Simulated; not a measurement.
# interstitial Li in SiO2: molecular dynamics, part 2 of 3

Aim: see whether the interstitial stays in its void or moves on. The start is relaxed first. Runs: 210 steps of 1 fs under a Langevin thermostat at 600 K; 290 steps of 1 fs under a Langevin thermostat at 840 K. The host cell (P3_221) has 36 atoms, cell charge +1; the extra atom is the last.

DFT PBE, plane waves, PAW, scalar-relativistic, no spin polarisation.

## Step 4: Run 1

The COD cell was measured well above room temperature, so it is larger than a cold one.

210 steps of 1 fs under a Langevin thermostat at 600 K, from the relaxed start.

input.yaml

```yaml
accuracy: low
crystal:
  lattice:
    - [-2.46485, 4.269245, 5.4151]
    - [4.9297, 0.0, 5.4151]
    - [4.9297, 8.538491, 0.0]
  atoms:
    - { symbol: Si, position: [0.09604119, 0.57714086, 0.95538777] }
    - { symbol: Si, position: [0.39557753, 0.94750457, 0.03600306] }
    - { symbol: Si, position: [-0.00411698, 0.00619085, 0.26981548] }
    - { symbol: O, position: [0.32693898, 0.4783432, 0.97022311] }
    - { symbol: O, position: [0.17402, 0.05120808, 0.11950273] }
    - { symbol: O, position: [0.92951189, 0.51893449, 0.1073319] }
    - { symbol: O, position: [0.57020166, 0.31475026, 0.1555871] }
    - { symbol: O, position: [0.91240844, 0.19761362, 0.33985716] }
    - { symbol: O, position: [0.56792439, 1.00288014, 0.07407966] }
    - { symbol: Si, position: [0.08758604, 0.57614135, 0.45420815] }
    - { symbol: Si, position: [0.39688513, 0.93703501, 0.53484201] }
    - { symbol: Si, position: [-0.00379587, 0.00578087, 0.76932395] }
    - { symbol: O, position: [0.30791527, 0.46277042, 0.48152615] }
    - { symbol: O, position: [0.17392305, 0.0370082, 0.61733675] }
    - { symbol: O, position: [0.91795358, 0.530823, 0.61139196] }
    - { symbol: O, position: [0.56998333, 0.31840675, 0.64398976] }
    - { symbol: O, position: [0.92588934, 0.20000249, 0.83455291] }
    - { symbol: O, position: [0.56477677, 0.98780663, 0.58182065] }
    - { symbol: Si, position: [0.59739709, 0.07231491, 0.20378525] }
    - { symbol: Si, position: [0.89452605, 0.43585767, 0.28665016] }
    - { symbol: Si, position: [0.49255961, 0.50503534, 0.50948456] }
    - { symbol: O, position: [0.81837434, 0.9645267, 0.22819643] }
    - { symbol: O, position: [0.6686002, 0.54552021, 0.36079143] }
    - { symbol: O, position: [0.42704949, 0.01422429, 0.35687455] }
    - { symbol: O, position: [0.07608878, 0.81345092, 0.39472295] }
    - { symbol: O, position: [0.42659867, 0.69114501, 0.58805673] }
    - { symbol: O, position: [0.05946445, 0.48905621, 0.33383105] }
    - { symbol: Si, position: [0.59306144, 0.07343793, 0.70330805] }
    - { symbol: Si, position: [0.90641738, 0.43768727, 0.78775181] }
    - { symbol: Si, position: [0.49913052, 0.50777422, 0.03014465] }
    - { symbol: O, position: [0.81225154, 0.9701639, 0.73182706] }
    - { symbol: O, position: [0.67593822, 0.53454546, 0.87186215] }
    - { symbol: O, position: [0.42031693, 0.03004182, 0.85693239] }
    - { symbol: O, position: [0.07421922, 0.8157612, 0.89666509] }
    - { symbol: O, position: [0.42234857, 0.70585108, 0.0886054] }
    - { symbol: O, position: [0.07519323, 0.49114633, 0.8302227] }
    - { symbol: Li, position: [0.50677134, 0.50606394, 0.76526285] }
total_charge: 1
basis:
  ecutwfc: 420.0
kpoints:
  mp_grid: { grid: [1, 1, 1] }
hamiltonian:
  xc: pbe
  pseudopotentials: { kind: paw, paw: { folder: soft_1 } }
scf:
  occupations: { method: fermi_dirac, width: 0.02 }
  lower_state_search: "off"
md:
  timestep: 1
  n_steps: 210
  ensemble: nvt_langevin
  temperature: 600.0
  initial_velocities: maxwell_boltzmann
  seed: 933579
  friction: 0.05
```

Launch:

```console
> dft run input.yaml --threads 1 --pin off --max-ram 3072MiB --backend cpu --events-out ev --progress --plain --runs-dir out
```

Standard output, shortened:

```text
Warning: md: disabling space-group detection — thermal motion breaks the input geometry's symmetry, so no spatial operation reduces the k-mesh or symmetrises the density; time reversal is kept, so that k and −k are solved as one point where they differ and the mesh holds both, and exact [...]
Warning: RAYON_NUM_THREADS=1 ignored (pool sized by the plan → 1); use --threads N
[...]
Pseudopotentials: kind: paw
Pseudopotential: Si, paw, valence charge 4, recommended cutoff 420 eV (normal), <dir>
Pseudopotential: O, paw, valence charge 6, recommended cutoff 420 eV (normal), <dir>
[...]
Bands: 134, of which v1, the nominal top of the filled ones, is band 97 counted from 1 (96 counted from 0)
Symmetry: 1 space group operations
k-points: 1
[...]
SCF iter   1: F=—  HF=-21523.818138 eV  |F-HF|=—  |Δ(HF+E_count)|=         —  Δρ=1.41e-1  dr2=8.12e1  ethr=3.10e-3  ⟨swp⟩=6.0  Hψ=603  notcnv=0  defer=6
[...]
md step     0: t =     0.00 fs  T =   583.8 K  F+E_penalty+E_count = -21500.81628977 eV  E_kin = 2.792016 eV  (10 SCF iters)
[...]
md step     5: t =     5.00 fs  T =   505.8 K  F+E_penalty+E_count = -21500.15557066 eV  E_kin = 2.418836 eV  (6 SCF iters)
md step     6: t =     6.00 fs  T =   520.0 K  F+E_penalty+E_count = -21499.94282427 eV  E_kin = 2.487190 eV  (6 SCF iters)
```

## Step 5: The output, continued: dynamics from the start

The log, continued, shortened:

```text
md step     7: t =     7.00 fs  T =   482.5 K  F+E_penalty+E_count = -21499.73832282 eV  E_kin = 2.307742 eV  (7 SCF iters)
[...]
md step    24: t =    24.00 fs  T =   400.4 K  F+E_penalty+E_count = -21498.64211367 eV  E_kin = 1.915031 eV  (7 SCF iters)
[...]
md step    41: t =    41.00 fs  T =   505.0 K  F+E_penalty+E_count = -21498.82909615 eV  E_kin = 2.415352 eV  (7 SCF iters)
[...]
  atom   3  Si     1.55077936     0.41473847     3.29506128
  atom   4  O     -0.00561003    -0.06614978     0.03724237
  atom   5  O     -1.36437271    -0.95482328     0.09762493
  atom   6  O     -1.26878882    -0.11837235     0.92110445
  atom   7  O      0.44020362    -1.28172293     0.97548878
  atom   8  O     -0.22098604    -1.43129724    -0.01658849
[...]
--- MD trajectory: 210 steps, t = 0.0 → 210.0 fs ---
  final state: T = 668.5 K   F+E_penalty+E_count = -21498.12220611 eV   E_kin = 3.197177 eV
```

Wall time 14 min (1 thread of Arm Neoverse V2, shared host); peak memory 0.51 GiB.

## Step 6: Frames and traces

The trajectory, every 16 steps (energies from step 0); msd is the mean square displacement from the start, the centre of mass held:

| time (fs) | T (K) | potential energy change (meV/atom) | msd Li (Å²) | msd O (Å²) | msd Si (Å²) |
| --- | --- | --- | --- | --- | --- |
| 0.0 | 584 | 0.0 | 0.000 | 0.000 | 0.000 |
| 16.0 | 407 | 45.7 | 0.049 | 0.010 | 0.005 |
| 32.0 | 491 | 49.9 | 0.084 | 0.015 | 0.009 |
| 48.0 | 488 | 59.0 | 0.063 | 0.021 | 0.013 |
| 64.0 | 459 | 73.3 | 0.037 | 0.027 | 0.015 |
| 80.0 | 434 | 77.0 | 0.065 | 0.034 | 0.010 |
| 96.0 | 605 | 76.9 | 0.075 | 0.035 | 0.008 |
| 112.0 | 539 | 70.5 | 0.010 | 0.033 | 0.011 |
| 128.0 | 537 | 73.2 | 0.080 | 0.033 | 0.010 |
| 144.0 | 647 | 80.1 | 0.085 | 0.033 | 0.011 |
| 160.0 | 617 | 78.1 | 0.055 | 0.035 | 0.010 |
| 176.0 | 581 | 85.2 | 0.202 | 0.034 | 0.014 |
| 192.0 | 626 | 80.3 | 0.178 | 0.030 | 0.013 |
| 208.0 | 660 | 73.6 | 0.113 | 0.023 | 0.012 |
| 210.0 | 668 | 72.8 | 0.101 | 0.023 | 0.013 |

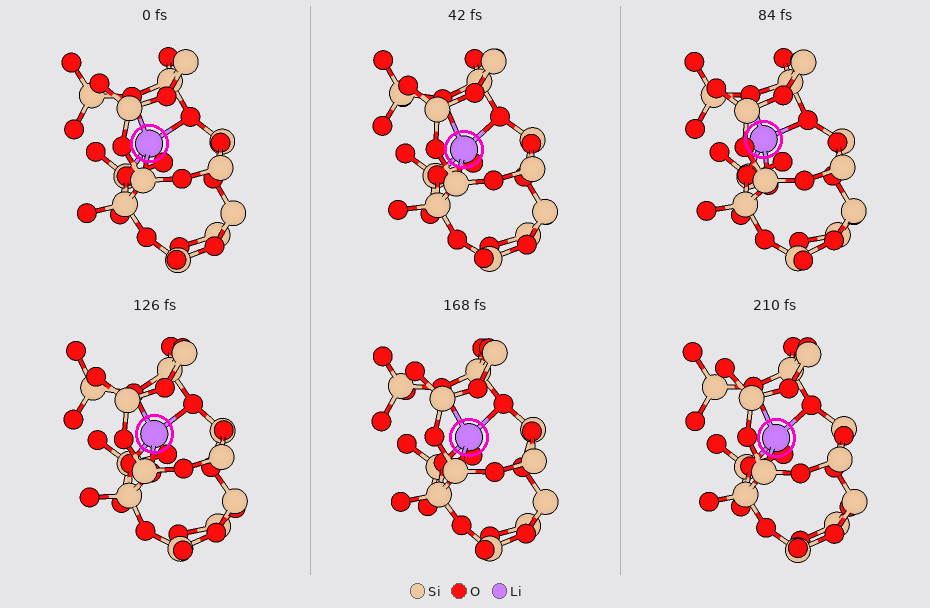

Six frames of the run, seen from a free direction. Each atom of the cell is drawn once, at one copy chosen for all pictures, so bonds across the cell's faces may be missing. Atoms are followed across the cell's faces. Sticks are the contacts of the first frame, kept unless stretched by 40 %.

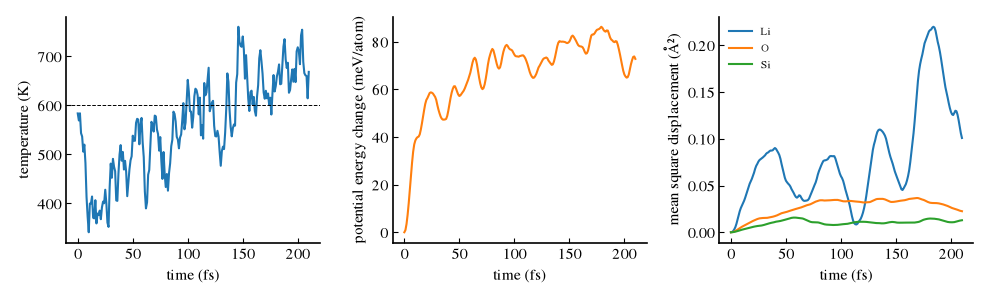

Time series of the run, each on its own scale. The dashed line is the set temperature.

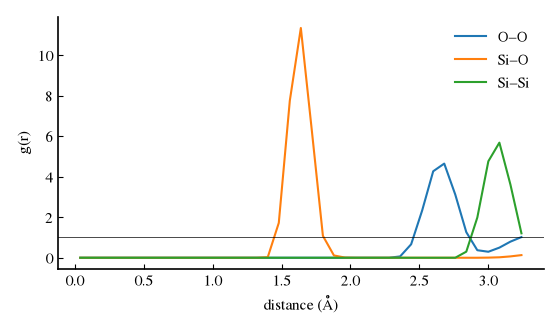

Pair distribution functions over the second half of the run, in bins of 0.08 Å, lightly smoothed, out to 3.4 Å.

First peaks of g(r) that rise above 1 (not always the tallest), and, where a minimum follows, the mean number of second-named atoms round a first-named one up to the next minimum:

| pair | peak (Å) | height | minimum (Å) | neighbours |
| --- | --- | --- | --- | --- |
| O–O | 2.68 | 4.6 | 3.00 | 6.1 |
| Si–O | 1.64 | 11.3 | 2.04 | 4.0 |

## Step 7: Positions and forces

Extended XYZ, with forces in eV/Å:

```xyz
37
Lattice="-2.465 4.269 5.415 4.930 0.000 5.415 4.930 8.538 0.000" Properties=species:S:1:pos:R:3:forces:R:3 pbc="T T T" time_fs=70.0 T=579 dE=2.2495
Si    7.293    8.650    3.624    1.025    0.115    1.193
Si    3.808    1.815    7.182    2.972    2.203    2.200
Si    1.360    2.351    0.068    0.155   -2.885   -2.051
O     6.296    9.778    4.286    0.220   -2.066   -1.430
O     0.390    1.578    1.118   -1.246    0.382    0.832
O     0.790    4.960    7.823   -0.315   -0.189    0.504
O     0.891    3.622    4.631    0.960    0.906    0.745
O     0.337    6.948    6.057    1.314   -0.412    0.894
O     3.906    3.091    8.311   -0.051   -1.058   -0.630
Si    4.881    4.369    3.558    0.768   -1.645    0.934
Si    6.154    6.365    7.151    1.223   -0.200   -0.539
Si    3.752    6.579    0.047    0.280    0.669   -1.259
O     3.904    5.498    4.132   -0.533    0.724    0.611
O     2.730    6.032    1.141   -1.421    0.161    0.654
O     3.463    9.165    7.903    1.034    1.931   -1.109
O     3.146    7.975    4.897    0.498   -0.530    0.361
O     2.776   11.059    6.046    1.543   -0.289    1.813
O     6.401    7.400    8.369   -1.851   -1.411   -0.740
Si   -0.079    4.281    3.518   -1.988    0.609   -0.539
Si    1.358    6.331    7.177   -0.244    1.352   -0.015
Si    3.695    6.497    5.383   -0.495   -0.318    0.165
O     4.040    5.471    9.689   -0.075   -0.066    0.273
O     2.791    5.865    6.571    0.029    0.241   -0.745
O     0.517    5.006    2.155    0.478   -1.156    1.107
O     5.817    3.629    4.696   -1.677    1.924   -0.406
O     5.146    6.932    5.961    1.242    0.716    0.471
O     3.964    3.356    2.749   -0.831   -1.756    0.002
Si    2.245    8.554    3.662    0.460    0.956    0.773
Si    3.857   10.651    7.305   -1.527   -2.399   -2.943
Si    1.433    2.362    5.449   -2.622    0.098   -1.244
O     6.237    9.703    9.680   -0.141    1.024    0.062
O     5.237   10.206    6.462    0.052    1.433    0.748
O     3.326    9.063    2.581    0.416    0.256   -0.714
O     8.193    8.087    4.898   -0.167   -0.834   -0.593
O     2.869    2.346    6.018    0.949    0.737    0.136
O     6.393    7.418    3.070   -0.085    1.005    0.518
Li    4.952    8.768    5.276   -0.348   -0.229   -0.041
37
Lattice="-2.465 4.269 5.415 4.930 0.000 5.415 4.930 8.538 0.000" Properties=species:S:1:pos:R:3:forces:R:3 pbc="T T T" time_fs=140.0 T=537 dE=2.9469
Si    7.270    8.631    3.691   -1.996   -2.224   -0.564
Si    3.879    1.948    7.371   -0.610    0.004   -2.088
Si    1.367    2.251   -0.003   -0.856    0.834    0.874
O     6.040    9.545    4.381    2.640    1.141    0.213
O     0.360    1.734    1.197   -0.138   -0.309    0.105
O     0.842    4.919    7.971   -0.899    0.336    0.013
O     1.053    3.702    4.595    0.115    0.371   -0.099
O     0.253    6.861    6.216    0.473   -0.118   -0.503
O     3.963    2.943    8.624    0.035    0.920    0.088
Si    4.884    4.354    3.618   -0.751   -0.456    0.247
Si    6.278    6.369    7.332    0.924   -0.284   -2.201
Si    3.845    6.576    0.007   -1.791    0.411    0.752
O     4.030    5.590    4.359    0.651   -2.015   -2.283
O     2.833    6.021    1.256   -0.632    0.861   -0.727
O     3.359    9.132    7.800    0.190    0.286   -0.132
O     3.244    8.110    4.993   -0.032   -2.267   -0.222
O     2.753   11.217    6.166    1.706   -0.984    0.859
O     6.302    7.299    8.617    1.016    1.349    1.167
Si   -0.074    4.284    3.522   -0.753   -0.389    2.855
Si    1.294    6.321    7.321   -0.194   -0.237   -0.982
Si    3.807    6.536    5.567   -1.661    1.468    2.653
O     3.940    5.497    9.613    0.575   -1.850   -0.503
O     2.703    5.856    6.710    3.141    1.369   -2.771
O     0.626    4.998    2.312    0.525   -0.620   -1.373
O     5.720    3.635    4.774    0.531    0.253    0.616
O     5.260    7.108    6.205   -0.806   -0.853    0.007
O     3.930    3.194    2.977   -0.210    1.648    1.411
Si    2.325    8.569    3.691    0.251   -2.186   -0.825
Si    3.868   10.595    7.295   -1.850    1.217   -1.006
Si    1.498    2.381    5.431   -1.574    0.143   -0.890
O     6.343    9.705    9.643   -1.352    2.481    1.602
O     5.274   10.539    6.521   -0.081   -0.933    0.035
O     3.118    9.114    2.374    0.630   -0.498    0.576
O     8.229    7.989    4.759    1.396   -0.956    2.313
O     2.868    2.618    6.214    0.341   -0.454   -0.348
O     6.489    7.232    3.157   -0.305    2.010    0.849
Li    4.701    8.835    5.543    1.349    0.531    0.280
37
Lattice="-2.465 4.269 5.415 4.930 0.000 5.415 4.930 8.538 0.000" Properties=species:S:1:pos:R:3:forces:R:3 pbc="T T T" time_fs=210.0 T=668 dE=2.6941
Si    7.299    8.551    3.831    1.485    0.506   -3.365
Si    3.846    2.056    7.330    1.364   -0.728    1.037
Si    1.350    2.304   -0.060    1.551    0.415    3.295
O     6.335    9.706    4.425   -0.006   -0.066    0.037
O     0.457    2.050    1.299   -1.364   -0.955    0.098
O     0.876    4.879    7.968   -1.269   -0.118    0.921
O     1.004    3.901    4.805    0.440   -1.282    0.976
O     0.398    6.892    6.006   -0.221   -1.431   -0.017
O     3.866    3.023    8.637    0.382    0.555    0.849
Si    4.829    4.353    3.558   -0.539   -1.558   -0.638
Si    6.348    6.203    7.362   -3.341   -0.184    0.071
Si    3.796    6.494   -0.003   -0.692   -1.555    0.929
O     3.924    5.505    4.249    0.358   -1.589   -1.667
O     2.785    5.943    1.252    2.411    0.342   -2.579
O     3.408    9.171    7.911    1.361    2.547   -2.157
O     3.407    7.957    4.919    0.348   -0.601    0.655
O     2.698   11.059    6.234   -0.363    0.533   -1.375
O     6.408    7.274    8.559    0.444    0.289    0.266
Si   -0.173    4.268    3.766    1.855   -1.258   -3.641
Si    1.378    6.257    7.222   -2.092    0.488   -0.654
Si    3.840    6.418    5.502    0.152    2.509    0.150
O     3.820    5.326    9.781   -1.821    1.173    0.666
O     2.801    5.914    6.549   -0.583   -0.786    1.145
O     0.734    4.820    2.472   -0.396    0.619    0.072
O     5.742    3.553    4.588   -0.044    1.309    0.474
O     5.230    6.909    6.181    1.879   -1.099    1.325
O     3.898    3.208    2.855   -0.081    0.603    0.697
Si    2.412    8.464    3.763   -0.081   -0.047   -1.994
Si    3.818   10.725    7.266   -0.026   -2.871    2.696
Si    1.395    2.462    5.421    2.390    0.775    1.641
O     6.289    9.554    9.657   -0.905    2.993    2.507
O     5.234   10.435    6.494   -0.855    0.225    0.687
O     3.245    9.215    2.575    0.753   -0.531   -0.721
O     8.384    8.004    4.896   -0.790   -0.686    0.170
O     2.836    2.658    6.272   -2.419    0.101   -2.558
O     6.348    7.339    3.213    0.645    1.219    0.056
Li    4.909    8.686    5.843    0.069    0.143   -0.054
```

Reading of run 1. Against a set 600 K the second half averages 632 K with a spread of 61 K (in equilibrium 37 atoms would scatter by about 81 K, over a far longer run). No atom gets farther than 0.47 Å from its start, with the drift of the whole removed, against a typical distance of 1.6 Å between sites at the start. The interstitial Li37 strays up to 0.47 Å from where this run began and ends 0.32 Å from it (the host's drift taken out), so it has kept its site.

## Step 8: Run 2

290 steps of 1 fs under a Langevin thermostat at 840 K, starting from the last frame of an earlier run, with new velocities.

input.yaml

```yaml
accuracy: low
crystal:
  lattice:
    - [-2.46485, 4.269245, 5.4151]
    - [4.9297, 0.0, 5.4151]
    - [4.9297, 8.538491, 0.0]
  atoms:
    - { symbol: Si, position: [0.11410075, 0.59334235, 0.94436586] }
    - { symbol: Si, position: [0.40710459, 0.94647466, 0.03728103] }
    - { symbol: Si, position: [-0.00750808, -0.00352604, 0.27355442] }
    - { symbol: O, position: [0.33436191, 0.48282698, 0.96952549] }
    - { symbol: O, position: [0.19370007, 0.0462669, 0.14324003] }
    - { symbol: O, position: [0.93257786, 0.53878258, 0.10516618] }
    - { symbol: O, position: [0.57027453, 0.31706268, 0.17170298] }
    - { symbol: O, position: [0.91777987, 0.19136799, 0.34827837] }
    - { symbol: O, position: [0.58243455, 1.01262096, 0.06279903] }
    - { symbol: Si, position: [0.09366306, 0.56342171, 0.46291507] }
    - { symbol: Si, position: [0.39911829, 0.96031526, 0.52696705] }
    - { symbol: Si, position: [-0.00497538, 0.00449111, 0.76304659] }
    - { symbol: O, position: [0.31673834, 0.46798037, 0.48638216] }
    - { symbol: O, position: [0.18116413, 0.0500865, 0.60547798] }
    - { symbol: O, position: [0.92182968, 0.53909957, 0.61319736] }
    - { symbol: O, position: [0.57458992, 0.33379124, 0.64466615] }
    - { symbol: O, position: [0.94954486, 0.20159837, 0.82046464] }
    - { symbol: O, position: [0.56634149, 1.01428118, 0.5687724] }
    - { symbol: Si, position: [0.61521657, 0.08024556, 0.19220732] }
    - { symbol: Si, position: [0.89337144, 0.4402103, 0.28611111] }
    - { symbol: Si, position: [0.49439097, 0.52173622, 0.50444587] }
    - { symbol: O, position: [0.82756436, 0.97863116, 0.20997758] }
    - { symbol: O, position: [0.66687401, 0.54246731, 0.35921483] }
    - { symbol: O, position: [0.43596996, 0.0204578, 0.34653142] }
    - { symbol: O, position: [0.0493137, 0.79802059, 0.39140969] }
    - { symbol: O, position: [0.44480578, 0.69662793, 0.58675399] }
    - { symbol: O, position: [0.05607276, 0.47114155, 0.34761039] }
    - { symbol: Si, position: [0.5984131, 0.09643033, 0.69203857] }
    - { symbol: Si, position: [0.91164647, 0.43018958, 0.80020221] }
    - { symbol: Si, position: [0.50326236, 0.49783508, 0.03672483] }
    - { symbol: O, position: [0.81314584, 0.97010584, 0.71230854] }
    - { symbol: O, position: [0.67978598, 0.51935786, 0.88223273] }
    - { symbol: O, position: [0.44829352, 0.02722359, 0.85513248] }
    - { symbol: O, position: [0.07042367, 0.83366072, 0.90217507] }
    - { symbol: O, position: [0.44720915, 0.71109368, 0.08770827] }
    - { symbol: O, position: [0.08262564, 0.51075341, 0.81820141] }
    - { symbol: Li, position: [0.55028022, 0.52875882, 0.74209528] }
total_charge: 1
basis:
  ecutwfc: 420.0
kpoints:
  mp_grid: { grid: [1, 1, 1] }
hamiltonian:
  xc: pbe
  pseudopotentials: { kind: paw, paw: { folder: soft_1 } }
scf:
  occupations: { method: fermi_dirac, width: 0.02 }
  lower_state_search: "off"
md:
  timestep: 1
  n_steps: 290
  ensemble: nvt_langevin
  temperature: 840.0
  initial_velocities: maxwell_boltzmann
  seed: 202670
  friction: 0.05
```

Launch:

```console
> dft run input.yaml --threads 1 --pin off --max-ram 3072MiB --backend cpu --events-out ev --progress --plain --runs-dir out
```

Standard output, shortened:

```text
Warning: md: disabling space-group detection — thermal motion breaks the input geometry's symmetry, so no spatial operation reduces the k-mesh or symmetrises the density; time reversal is kept, so that k and −k are solved as one point where they differ and the mesh holds both, and exact [...]
Warning: RAYON_NUM_THREADS=1 ignored (pool sized by the plan → 1); use --threads N
[...]
[... 3 set-up lines as earlier in the session ...]
[...]
Bands: 134, of which v1, the nominal top of the filled ones, is band 97 counted from 1 (96 counted from 0)
[... 1 set-up line as earlier in the session ...]
k-points: 1
[...]
SCF iter   1: F=—  HF=-21521.827100 eV  |F-HF|=—  |Δ(HF+E_count)|=         —  Δρ=1.42e-1  dr2=8.32e1  ethr=3.10e-3  ⟨swp⟩=6.0  Hψ=603  notcnv=0  defer=7
[...]
md step     0: t =     0.00 fs  T =   817.3 K  F+E_penalty+E_count = -21498.12220642 eV  E_kin = 3.908822 eV  (11 SCF iters)
[...]
md step     5: t =     5.00 fs  T =   898.4 K  F+E_penalty+E_count = -21497.71179633 eV  E_kin = 4.296475 eV  (7 SCF iters)
md step     6: t =     6.00 fs  T =   893.4 K  F+E_penalty+E_count = -21497.60923584 eV  E_kin = 4.272723 eV  (7 SCF iters)
```

## Step 9: More of the same log: dynamics from the last frame of the run before

The log, continued, shortened:

```text
md step     7: t =     7.00 fs  T =   849.1 K  F+E_penalty+E_count = -21497.49617486 eV  E_kin = 4.060961 eV  (7 SCF iters)
[...]
md step    24: t =    24.00 fs  T =   776.7 K  F+E_penalty+E_count = -21497.56819669 eV  E_kin = 3.714481 eV  (7 SCF iters)
[...]
md step    41: t =    41.00 fs  T =   729.6 K  F+E_penalty+E_count = -21497.51782750 eV  E_kin = 3.489398 eV  (7 SCF iters)
[...]
  atom   3  Si     0.02048873     1.06771089    -1.62359447
  atom   4  O      0.71575427    -0.49815075    -1.07826744
  atom   5  O     -3.22437564    -1.37606293     2.45735648
  atom   6  O     -0.45301852    -2.32156212    -0.11721184
  atom   7  O      2.35631451    -0.61011415     1.40106221
  atom   8  O     -2.50834612     1.37550114    -2.36202637
[...]
--- MD trajectory: 290 steps, t = 0.0 → 290.0 fs ---
  final state: T = 818.5 K   F+E_penalty+E_count = -21496.25304575 eV   E_kin = 3.914725 eV
```

It took 19 min on 1 thread of Arm Neoverse V2, shared host; peak memory 0.52 GiB.

(Part 2 of 3 ends here.)
